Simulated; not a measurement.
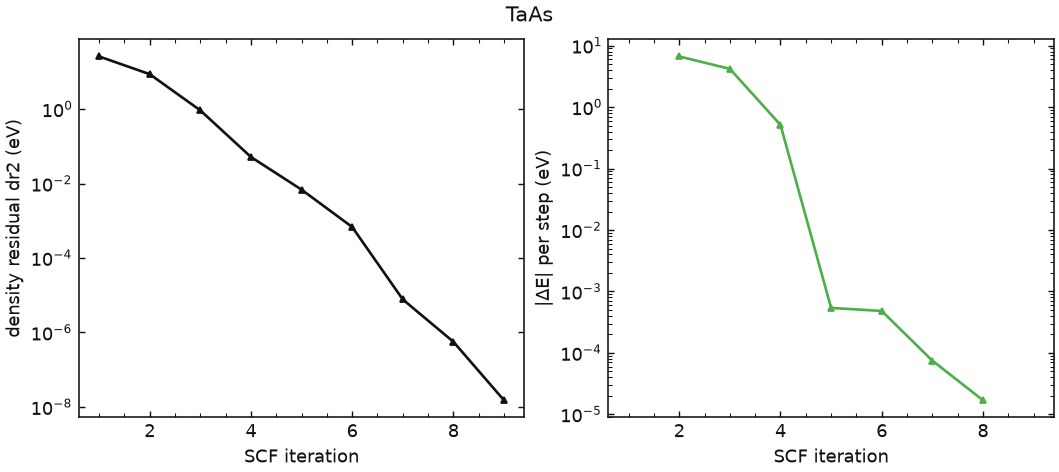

The plot shows the SCF iterations of a calculation: density residual dr2, step-to-step change of the Harris–Foulkes energy. Energy differences below 3 × 10⁻⁶ eV aren't drawn. The starting density is a sum of atomic densities corrected by a trained network.

TaAs (4 atoms in the cell, total charge +4), run with an electronic-structure code.

```
crystal:
  lattice:
    - [-1.7314485793, 1.7314485793, 5.8672940078]
    - [1.7314485793, -1.7314485793, 5.8672940078]
    - [1.7314485793, 1.7314485793, -5.8672940078]
  atoms:
    - { symbol: Ta, position: [0.5001741996, 1.0001741996, 0.5] }
    - { symbol: Ta, position: [0.7501741996, 0.7501741996, 0.0] }
    - { symbol: As, position: [0.0824252204, 0.5824252204, 0.5] }
    - { symbol: As, position: [0.3324252204, 0.3324252204, 0.0] }
basis:
  ecutwfc: 420
kpoints:
  mp_grid: { grid: [18, 18, 18] }
hamiltonian:
  xc: pbe
scf:
  occupations: { method: gaussian, width: 0.1 }
  max_iter: 80
output:
  forces: true
  eigenvalues: true
  stress: true
total_charge: 4
```

Launched with:
```bash
dft run input.yaml --threads 1 --pin off --max-ram 2560MiB --backend cpu --events-out ev --progress --plain --runs-dir out
```

Was self-consistency reached?

The run converged; it took 9 iterations. The residual falls at every step.

Read the residual at the first and at the last step drawn.

It starts near 30 and ends near 2 × 10⁻⁸ eV.

Is anything amiss with this input?

The input holds a fault (a charge that the system can't hold). The SCF closed all the same, which doesn't make the results meaningful for the real system.

The run behind this (4 atoms in its input) needed 2.2 min on one thread of Arm Neoverse V1, with a peak memory of 0.95 GiB. The host was shared, so the time is rough. The program was a development build.
